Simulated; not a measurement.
# A Hubbard U under G0W0: WS2 (Tungstenite)

Wanted: the sensitivity of G0W0 for WS2 (Tungstenite) to the U on W d.

Main program and level: unnamed code; G0W0 on a series of starts, plane waves, PAW.

## (1) Set-up

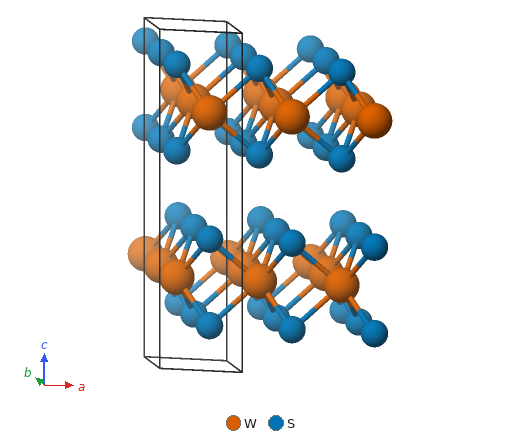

The starting structure, seen slightly off an axis (tungsten orange, sulfur blue). 3×3×1 cells are drawn.

The cell and positions come from the Crystallography Open Database and are kept as given unless a step says otherwise. Spin-orbit coupling is left out unless a step names it.

## (2) Start PBE

Now the one-shot GW correction: screening in the RPA, then the self-energy of the levels asked for. This step takes PAW set soft_1 files.

This step: G0W0 on PBE, plane waves, PAW; PAW set soft_1.

File input.yaml:

```yaml
crystal:
  lattice:
    - [3.1532, 0.0, 0.0]
    - [-1.5766, 2.7307513032, 0.0]
    - [0.0, 0.0, 12.323]
  atoms:
    - { symbol: W, position: [0.3333333333, 0.6666666667, 0.25] }
    - { symbol: W, position: [0.6666666667, 0.3333333333, 0.75] }
    - { symbol: S, position: [0.3333333333, 0.6666666667, 0.6225] }
    - { symbol: S, position: [0.6666666667, 0.3333333333, 0.1225] }
    - { symbol: S, position: [0.3333333333, 0.6666666667, 0.8775] }
    - { symbol: S, position: [0.6666666667, 0.3333333333, 0.3775] }
kpoints:
  mp_grid: { grid: [6, 6, 2] }
hamiltonian:
  xc: pbe
  pseudopotentials: { kind: paw, paw: { folder: soft_1 } }
scf:
  occupations: { method: fixed }
gw:
  n_empty_bands: 442
  ecut_chi: 150.0
  qp_bands: [v2, c2]
  qp_kpoints: band_edges
  screening: { model: contour_deformation }
```

Run with:

```console
> dft run input.yaml --threads 4 --pin off --max-ram 138240MiB --backend cuda --events-out ev --progress --plain --runs-dir out --devices 1 --max-vram 26GiB
```

Numbers of over 12 decimals in the logs are rounded to 6 here.

The program printed:

```text
GPUs: using 1 of 1 available (devices: 1).
Engine: dft, x86_64-unknown-linux-gnu
Pseudopotentials: kind: paw
Pseudopotential: W, paw, valence charge 14, recommended cutoff 420 eV (normal), soft_1/W.paw
Pseudopotential: S, paw, valence charge 6, recommended cutoff 420 eV (normal), soft_1/S.paw
Functional definition: PBE
  parameter kappa = 0.804
  parameter beta = 0.066725
  exchange = pbe_x(kappa = kappa, mu = beta*pi^2/3)
  correlation = pbe_c(beta = beta)
device memory: the entry about to start is reckoned to put 1.1 GiB on a device that reports 47.2 GiB free (of which the cap on the GPU budget leaves the run 26.0 GiB)
GPU FFT provider: cuFFT
GPU libraries: cuBLAS 13.8.2, cuFFT 12.4.0, cuSOLVER 12.3.4
Crystal: 6 atoms, lattice volume = 106.108 Å³
Basis set: ecut = 420 eV, 2057 PW (Γ)
Bands: 32, of which v1, the nominal top of the filled ones, is band 26 counted from 1 (25 counted from 0)
Symmetry: 24 space group operations
Space group: P63/mmc (ITA 194), of the structure as read, at distance tolerance 4.7e-5 Å
k-points: 14 of 72
Non-local potential: W, projectors of the file, l = 0: 3, l = 1: 2, l = 2: 2, l = 3: 1
Non-local potential: S, projectors of the file, l = 0: 2, l = 1: 2, l = 2: 1
PAW form: soft (Blöchl's): semilocal exchange-correlation on the pseudo side does not see the compensation charge
PAW one-centre angular grid: W, 590 points (default); XC on 64 Gauss nodes
PAW one-centre angular grid: S, 110 points (default); XC on 64 Gauss nodes
Initial density: superposition of atomic densities (chi_scale 0.1, normalization cell, long waves kept (reshape's long-wave potential 0.03 eV rms))
Initial wavefunctions: pseudopotential atomic-orbital guess
GPU buffer pool allocated for 51840 grid points (all kernels)
GPU transforms: local potential and band sums: pruned to the plane-wave sphere, on 24×24×90
Functional: x = pbe(κ = 0.804, μ = 0.219515), c = pbe(β = 0.066725)
SCF iter   1: F=—  HF=-24385.756816 eV  |F-HF|=—  |Δ(HF+E_count)|=         —  Δρ=4.11e-2  dr2=2.89e0  ethr=3.10e-3  ⟨swp⟩=4.8  Hψ=2062  notcnv=0  defer=30
preconditioner: auto → Resta (q_TF=auto, 2.423 Å⁻¹)  ε∞=7.3  [insulator: Δε(μ)=0.943 eV  Ē_g=8.599 eV  n_scr=26 (ndim 8)  ℏωp=21.6 eV  f_vac=0.001  ε∞_Penn≈7.3]
SCF iter   2: F=—  HF=-24385.169505 eV  |F-HF|=—  |Δ(HF+E_count)|=   5.87e-1  Δρ=2.35e-2  dr2=9.62e-1  ethr=3.10e-3  ⟨swp⟩=2.6  Hψ=711  notcnv=0  defer=46
SCF iter   3: F=—  HF=-24384.931562 eV  |F-HF|=—  |Δ(HF+E_count)|=   2.38e-1  Δρ=4.29e-3  dr2=2.07e-2  ethr=1.85e-3  ⟨swp⟩=2.4  Hψ=714  notcnv=0  defer=45
SCF iter   4: F=—  HF=-24384.934695 eV  |F-HF|=—  |Δ(HF+E_count)|=   3.13e-3  Δρ=1.79e-3  dr2=1.06e-2  ethr=3.99e-5  ⟨swp⟩=2.4  Hψ=861  notcnv=0  defer=54
SCF iter   5: F=—  HF=-24384.933549 eV  |F-HF|=—  |Δ(HF+E_count)|=   1.15e-3  Δρ=7.64e-4  dr2=6.07e-4  ethr=2.05e-5  ⟨swp⟩=2.4  Hψ=614  notcnv=0  defer=54
SCF iter   6: F=—  HF=-24384.933941 eV  |F-HF|=—  |Δ(HF+E_count)|=   3.91e-4  Δρ=2.82e-4  dr2=9.91e-5  ethr=1.17e-6  ⟨swp⟩=2.4  Hψ=854  notcnv=0  defer=54
SCF iter   7: F=—  HF=-24384.934049 eV  |F-HF|=—  |Δ(HF+E_count)|=   1.08e-4  Δρ=6.66e-5  dr2=5.95e-6  ethr=1.91e-7  ⟨swp⟩=2.1  Hψ=682  notcnv=0  defer=37
SCF iter   8: F=—  HF=-24384.934063 eV  |F-HF|=—  |Δ(HF+E_count)|=   1.49e-5  Δρ=1.17e-5  dr2=2.56e-7  ethr=1.14e-8  ⟨swp⟩=2.6  Hψ=720  notcnv=0  defer=42
SCF iter   9: F=-24384.934064 eV  HF=-24384.934064 eV  |F-HF|=3.75e-9  |Δ(HF+E_count)|=   4.10e-7  Δρ=1.85e-6  dr2=3.11e-9  ethr=1.92e-10  ⟨swp⟩=7.4  Hψ=1825  notcnv=0
SCF 1 converged in 9 iterations: F = -24384.934064 eV  dr2 = 3.11e-9
[...]
device memory: the entry about to start is reckoned to put 1.2 GiB (of the 1.3 GiB reckoned in all, the device holds 0.1 GiB already) on a device that reports 47.1 GiB free (of which the cap on the GPU budget leaves the run 25.9 GiB)
NSCF: frozen V_eff on 14 k-points, pencils in batches of 32, up to order 128
[...]
device memory: the entry about to start is reckoned to put 6.3 GiB on a device that reports 47.2 GiB free (of which the cap on the GPU budget leaves the run 26.0 GiB)
NSCF: frozen V_eff on 14 k-points
G₀W₀ screening: q 1/14
[... further progress lines ...]
SCF converged after 9 iterations
Free energy (F): -24384.934064 eV
Harris-Foulkes:  -24384.934064 eV  (|F-HF|=3.75e-9)
Internal energy: -24384.934064 eV  (E = F + TS)
E sigma→0 (E₀):  -24384.934064 eV
Fermi energy:    11.718389 eV
--- Per-component energies (eV) ---
  E_band       = -373.047932
  E_kinetic    = 1270.713731
  E_local      = -3399.924290  (includes V_loc(G=0)·N_el)
  E_nonlocal   = 87.793891
  E_hartree    = 1413.582750
  E_xc         = -892.815275
  E_vxc        = -796.131741  (∫ρ·V_xc dr)
  E_paw        = -19589.520236  (= ΣΔE_a)
  E_vpaw       = -362.666196  (= ΣTr[D̂ρ^β])
  E_aug_tail   = 0.000308  (compensation charges beyond the density's cutoff)
  E_ewald      = -3274.764942
  E_smearing   = -0.000000  (= −TS)
  E_closure    = 0.000000  (closes the sum)
  Σ components = -24384.934064   (vs F -24384.934064, Δ=0.00e0)
--- Band table (eV; the first three rows and the last of 14) ---
  k-point 0: bands = [... 22 lower, 9.5279, 10.2043, 10.4927, 11.7184, 14.0298, 14.0298, 14.0403, 14.0403, ... 2 higher]
  k-point 1: bands = [... 22 lower, 9.5011, 9.5011, 11.4003, 11.4003, 14.0224, 14.0224, 14.0224, 14.0224, ... 2 higher]
  k-point 2: bands = [... 22 lower, 9.3944, 10.2555, 10.4571, 10.8777, 13.2886, 13.7264, 13.8864, 13.9626, ... 2 higher]
  k-point 13: bands = [... 22 lower, 8.6085, 8.6085, 11.0667, 11.0667, 13.0204, 13.0204, 14.3033, 14.3033, ... 2 higher]
--- G₀W₀: contour deformation, 7 samples at zero and on the imaginary axis and 1 off it, 72 q-points, 442 empty bands' worth ---
  eigenvalues of the whole cell's RPA ε∞ on this k-mesh (on a slab, of 1 + 4πα/V) = 5.9183, 13.9252, 13.9252; static W/v taken at q = 0 is 0.075064
  bands read: the sum over 468 bands ends inside a degenerate multiplet in 3 slots, whose members it reads at an even weight; the widest, k=1: bands 467 to 470 (counted from 1) at 2/4 each
  gw.qp_kpoints: band_edges: 10 of 14 stored k-points solved, in 1 pass; an edge of the gap read off the rows below is read off those points alone
    valence top: of the k-points left out ik 6 came nearest to being solved in a further pass, in band 26 (counted from 1, as in the quasiparticle table): it holds the edge there only if its correction is more favourable than any solved in that band by at least 1.527 eV; those differ by 0.064 eV
    conduction bottom: of the k-points left out ik 4 came nearest to being solved in a further pass, in band 27 (counted from 1, as in the quasiparticle table): it holds the edge there only if its correction is more favourable than any solved in that band by at least 0.686 eV; those differ by 0.146 eV
    ik  band        ε_KS         Σx   Σc(E_QP)       V_xc       Z   E_QP_lin       E_QP  E_QP is
     0    25     10.4927   -18.2675     0.9718   -16.9783  0.7506    10.1737    10.1754  root
     0    26     11.7184   -19.4892     0.4280   -18.8031  0.7560    11.4597    11.4603  root
     0    27     14.0298   -13.7537    -4.3699   -18.4034  0.7574    14.3108    14.3096  root
     0    28     14.0298   -13.7537    -4.3699   -18.4034  0.7574    14.3108    14.3096  root
     1    25     11.4003   -19.1962     0.6936   -18.2030  0.7564    11.0997    11.1007  root
     1    26     11.4003   -19.1962     0.6936   -18.2030  0.7564    11.0997    11.1007  root
     1    27     14.0224   -13.7102    -4.3465   -18.3276  0.7568    14.2944    14.2933  root
     1    28     14.0224   -13.7102    -4.3465   -18.3276  0.7568    14.2944    14.2933  root
     2    25     10.4571   -18.8559     1.0489   -17.5037  0.7500    10.1524    10.1539  root
     2    26     10.8777   -19.1754     0.8468   -18.0399  0.7539    10.5878    10.5890  root
     2    27     13.2886   -13.3039    -4.0205   -17.4779  0.7596    13.4425    13.4421  root
     2    28     13.7264   -14.0705    -4.0937   -18.3639  0.7500    13.9268    13.9261  root
     3    25     10.8124   -19.2126     0.9631   -17.9429  0.7534    10.5044    10.5057  root
     3    26     10.8124   -19.2126     0.9631   -17.9429  0.7534    10.5044    10.5057  root
[...]
12    28     13.0202   -15.7335    -3.9523   -19.9058  0.7571    13.2409    13.2403  root
    13    25     11.0667   -18.8498     0.4993   -18.0754  0.7592    10.7907    10.7916  root
    13    26     11.0667   -18.8498     0.4993   -18.0754  0.7592    10.7907    10.7916  root
    13    27     13.0204   -15.7393    -3.9522   -19.9116  0.7571    13.2412    13.2406  root
    13    28     13.0204   -15.7393    -3.9522   -19.9116  0.7571    13.2412    13.2406  root
```

Wall time 27 s (1 × NVIDIA H100 80GB HBM3 (shared by 3 runs) with 4 threads of AMD EPYC 7R13 (Zen 3), shared host); peak memory 1.7 GiB.

Numbers from this step:

```yaml
bands_summed: 468
rpa_eps_infinity_on_this_mesh_eigenvalues: 5.918, 13.93, 13.93
plane_waves_in_the_screening_matrix: 439
q_points_in_the_mesh: 72
g0w0_gap_on_the_mesh: 1.370 eV
k_of_the_valence_top: 0, 0, 0
k_of_the_conduction_bottom: 0.1667, 0.1667, 0
starting_gap_on_the_mesh: 0.9782 eV
z_at_the_valence_top: 0.7560
z_at_the_conduction_bottom: 0.7674
least_direct_g0w0_gap_on_the_computed_points: 2.321 eV
```

The gap on the mesh goes from 0.98 eV to 1.37 eV, a correction of +0.39 eV. Between the two edge states, bare exchange in place of the xc potential would open the gap by 4.62 eV, and correlation takes back 4.23 eV.

## (3) Start PBE+U(W-d,1)

A Hubbard term shifts the chosen shell in the start, and with it the screening and the orbitals.

This step: G0W0 on PBE+U, plane waves, PAW; PAW set soft_1.

input.yaml: that of step 2 with these lines changed.

```diff
@@ -16,2 +16,5 @@
   xc: pbe
+  hubbard:
+    projectors: ortho-atomic
+    sites: [{ species: W, l: d, u_eff: 1.0 }]
   pseudopotentials: { kind: paw, paw: { folder: soft_1 } }
```

The program printed:

```text
GPUs: using 1 of 1 available (devices: 1).
[...]
GPU FFT provider: cuFFT
GPU libraries: cuBLAS 13.8.2, cuFFT 12.4.0, cuSOLVER 12.3.4
Crystal: 6 atoms, lattice volume = 106.108 Å³
Basis set: ecut = 420 eV, 2057 PW (Γ)
Bands: 32, of which v1, the nominal top of the filled ones, is band 26 counted from 1 (25 counted from 0)
[... 1 set-up line left out ...]
[...]
k-points: 14 of 72
[...]
GPU buffer pool allocated for 51840 grid points (all kernels)
[...]
SCF iter   1: F=—  HF=-24383.122317 eV  |F-HF|=—  |Δ(HF+E_count)|=         —  Δρ=4.18e-2  dr2=2.65e0  ethr=3.10e-3  ⟨swp⟩=4.8  Hψ=2062  notcnv=0  defer=30
[...]
SCF iter   8: F=-24382.448807 eV  HF=-24382.448807 eV  |F-HF|=5.75e-8  |Δ(HF+E_count)|=   4.77e-6  Δρ=9.42e-6  dr2=9.67e-8  ethr=1.92e-10  ⟨swp⟩=6.1  Hψ=2447  notcnv=0
SCF 1 converged in 8 iterations: F = -24382.448807 eV  dr2 = 9.67e-8
[...]
Occupation matrices written to <dir>
[...]
0    25     10.4544   -18.3060     0.9938   -17.0221  0.7502    10.1628    10.1643  root
     0    26     11.6841   -19.5243     0.4512   -18.8394  0.7558    11.4499    11.4504  root
     0    27     14.0503   -13.7489    -4.3794   -18.3923  0.7572    14.3154    14.3143  root
     0    28     14.0503   -13.7489    -4.3794   -18.3923  0.7572    14.3154    14.3143  root
     1    25     11.3697   -19.2314     0.7172   -18.2358  0.7562    11.0904    11.0913  root
     1    26     11.3697   -19.2314     0.7172   -18.2358  0.7562    11.0904    11.0913  root
     1    27     14.0405   -13.7149    -4.3493   -18.3194  0.7562    14.2967    14.2957  root
     1    28     14.0405   -13.7149    -4.3493   -18.3194  0.7562    14.2967    14.2957  root
[...]
13    25     11.0529   -18.8450     0.4898   -18.0886  0.7591    10.7856    10.7864  root
    13    26     11.0529   -18.8450     0.4898   -18.0886  0.7591    10.7856    10.7864  root
    13    27     12.9715   -15.7811    -3.9318   -19.9674  0.7572    13.2269    13.2260  root
    13    28     12.9715   -15.7811    -3.9318   -19.9674  0.7572    13.2269    13.2260  root
[key lines of the parts left out:]
SCF converged after 8 iterations
Free energy (F): -24382.448807 eV
Fermi energy:    11.684063 eV
```

Wall time 23 s (1 × NVIDIA H100 80GB HBM3 (shared by 3 runs) with 4 threads); peak memory 1.7 GiB.

This step gave:

```yaml
bands_summed: 468
rpa_eps_infinity_on_this_mesh_eigenvalues: 5.924, 13.99, 13.99
plane_waves_in_the_screening_matrix: 439
q_points_in_the_mesh: 72
g0w0_gap_on_the_mesh: 1.375 eV
k_of_the_valence_top: 0, 0, 0
k_of_the_conduction_bottom: 0.1667, 0.1667, 0
starting_gap_on_the_mesh: 0.9995 eV
z_at_the_valence_top: 0.7558
z_at_the_conduction_bottom: 0.7673
least_direct_g0w0_gap_on_the_computed_points: 2.311 eV
```

Against the run with 6×6×2 mesh, 442 empty bands, screening to 150 eV, PAW set soft_1 files on PBE, the gap moves by +0.005 eV, while the start moved by +0.02 eV.

## (4) Start PBE+U(W-d,4)

input.yaml: that of step 3 with these lines changed.

```diff
@@ -18,3 +18,3 @@
     projectors: ortho-atomic
-    sites: [{ species: W, l: d, u_eff: 1.0 }]
+    sites: [{ species: W, l: d, u_eff: 4.0 }]
   pseudopotentials: { kind: paw, paw: { folder: soft_1 } }
```

The program printed:

```text
GPUs: using 1 of 1 available (devices: 1).
[...]
GPU FFT provider: cuFFT
GPU libraries: cuBLAS 13.8.2, cuFFT 12.4.0, cuSOLVER 12.3.4
Crystal: 6 atoms, lattice volume = 106.108 Å³
Basis set: ecut = 420 eV, 2057 PW (Γ)
Bands: 32, of which v1, the nominal top of the filled ones, is band 26 counted from 1 (25 counted from 0)
[... 1 set-up line left out ...]
[...]
k-points: 14 of 72
[...]
1    28     14.1007   -13.7848    -4.3302   -18.3168  0.7508    14.3032    14.3024  root
[...]
13    25     11.0108   -18.8072     0.4427   -18.1224  0.7582    10.7680    10.7687  root
    13    26     11.0108   -18.8072     0.4427   -18.1224  0.7582    10.7680    10.7687  root
    13    27     12.7652   -15.9618    -3.8379   -20.1976  0.7571    13.1653    13.1630  root
    13    28     12.7652   -15.9618    -3.8379   -20.1976  0.7571    13.1653    13.1630  root
[key lines of the parts left out:]
SCF converged after 8 iterations
Free energy (F): -24375.006481 eV
Fermi energy:    11.542608 eV
```

Run time: 27 s. Hardware: 1 × NVIDIA H100 80GB HBM3 (shared by 3 runs) with 4 threads; peak memory 1.7 GiB.

Numbers from this step:

| Item | Value |
| --- | --- |
| bands summed | 468 |
| RPA ε∞ on this mesh (eigenvalues) | 5.950, 14.44, 14.44 |
| plane waves in the screening matrix | 439 |
| G0W0 gap on the mesh | 1.395 eV |
| k of the valence top | 0, 0, 0 |
| k of the conduction bottom | 0.1667, 0.1667, 0 |
| starting gap on the mesh | 1.095 eV |
| least direct G0W0 gap on the computed points | 2.266 eV |

Against the run with 6×6×2 mesh, 442 empty bands, screening to 150 eV, PAW set soft_1 files on PBE+U(W-d,1), the gap moves by +0.02 eV, while the start moved by +0.10 eV.

## (5) Start PBE+U(W-d,8)

input.yaml: that of step 4 with these lines changed.

```diff
@@ -18,3 +18,3 @@
     projectors: ortho-atomic
-    sites: [{ species: W, l: d, u_eff: 4.0 }]
+    sites: [{ species: W, l: d, u_eff: 8.0 }]
   pseudopotentials: { kind: paw, paw: { folder: soft_1 } }
```

The program printed:

```text
GPUs: using 1 of 1 available (devices: 1).
[...]
GPU FFT provider: cuFFT
GPU libraries: cuBLAS 13.8.2, cuFFT 12.4.0, cuSOLVER 12.3.4
Crystal: 6 atoms, lattice volume = 106.108 Å³
Basis set: ecut = 420 eV, 2057 PW (Γ)
Bands: 32, of which v1, the nominal top of the filled ones, is band 26 counted from 1 (25 counted from 0)
[... 1 set-up line left out ...]
[...]
k-points: 14 of 72
[...]
1    28     14.1671   -13.8622    -4.3684   -18.3724  0.7210    14.3097    14.3089  root
[...]
13    25     11.0213   -18.5087     0.2263   -18.0299  0.7422    10.7668    10.7688  root
    13    26     11.0213   -18.5087     0.2263   -18.0299  0.7422    10.7668    10.7688  root
    13    27     12.1013   -16.5851    -3.5145   -20.8794  0.7433    12.9227    12.8810  root
    13    28     12.1013   -16.5851    -3.5145   -20.8794  0.7433    12.9227    12.8810  root
[key lines of the parts left out:]
SCF converged after 10 iterations
Free energy (F): -24365.154481 eV
Fermi energy:    11.135933 eV
```

Elapsed: 34 s, on 1 × NVIDIA H100 80GB HBM3 (shared by 3 runs) with 4 threads; peak memory 1.9 GiB; 47 s of CPU time.

This step gave:

```yaml
bands_summed: 468
rpa_eps_infinity_on_this_mesh_eigenvalues: 6.023, 23.63, 23.63
plane_waves_in_the_screening_matrix: 439
g0w0_gap_on_the_mesh: 1.433 eV
k_of_the_valence_top: 0, 0, 0
k_of_the_conduction_bottom: 0.1667, 0.1667, 0
starting_gap_on_the_mesh: 0.9653 eV
least_direct_g0w0_gap_on_the_computed_points: 1.984 eV
```

Against the run with 6×6×2 mesh, 442 empty bands, screening to 150 eV, PAW set soft_1 files on PBE+U(W-d,4), the gap moves by +0.04 eV, while the start moved by −0.13 eV.

## (6) The series

All with 6×6×2 mesh, 442 empty bands, screening to 150 eV, PAW set soft_1 files. Times are wall times on 1 × NVIDIA H100 80GB HBM3 (shared by 3 runs) with 4 threads of AMD EPYC 7R13 (Zen 3), shared host, good to a factor of about two.

```
U on W d (eV)  starting gap (eV)  G0W0 gap (eV)  shift (eV)  mean RPA ε∞  time
            0               0.98           1.37       +0.39        11.26  27 s
            1               1.00           1.37       +0.38        11.30  23 s
            4               1.10           1.40       +0.30        11.61  27 s
            8               0.97           1.43       +0.47        17.76  34 s
```

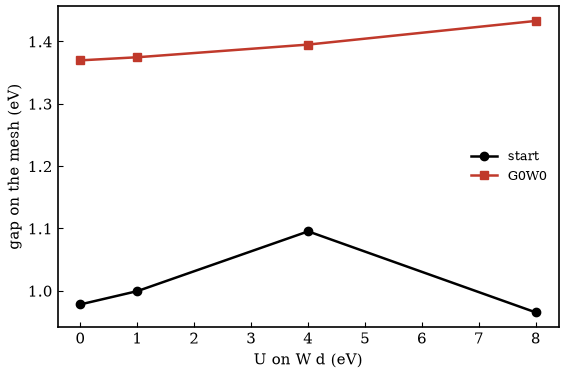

Starting and G0W0 gaps against the U on W d.

## (7) Results

| Quantity | Value |
| --- | --- |
| PBE | start 0.98 eV, G0W0 1.37 eV |
| PBE+U(W-d,1) | start 1.00 eV, G0W0 1.37 eV |
| PBE+U(W-d,4) | start 1.10 eV, G0W0 1.40 eV |
| PBE+U(W-d,8) | start 0.97 eV, G0W0 1.43 eV |
| known limits | not at the basis limit; no spin-orbit coupling; coarse k mesh |

**Reading.** From 0 to 8 eV the starting gap changes by −0.01 eV and the G0W0 gap by +0.06 eV, while the mean ε∞ goes from 11.26 to 17.76. The correction stays positive over the whole series, so no start here reproduces itself. Bands and cutoff are finite, so the gap is not at the basis limit. The miss can reach some tenths of an eV and take either sign; the mesh is an error of its own. The 6×6×2 mesh is coarse for this cell (its supercell is 19 Å along the shortest edge). The RPA ε∞ on it, from the PBE start, is 5.92 and 13.93; such meshes misread the long-range screening, most where the gap is narrow. The many-body steps are scalar-relativistic: spin-orbit coupling is not in them.

[Paths, hosts, dates, memory and timing lines, banners, echoed tables and standing remarks are left out of the program output.]

[Logs are printed without paths, hosts, clocks, repeated set-up lines and the standing remarks that a program may print on its own settings, such as how far it seeks lower states.]

[Runs of the session that timed out or met a known fault of the program may be left out.]

[Cells called generated may have been cut or substituted from an entry of the Crystallography Open Database or the Materials Project.]

[Hosts, paths, dates, database ids (printed as entryN), source tags and the programs' standing remarks are cut or masked in the printed files.]
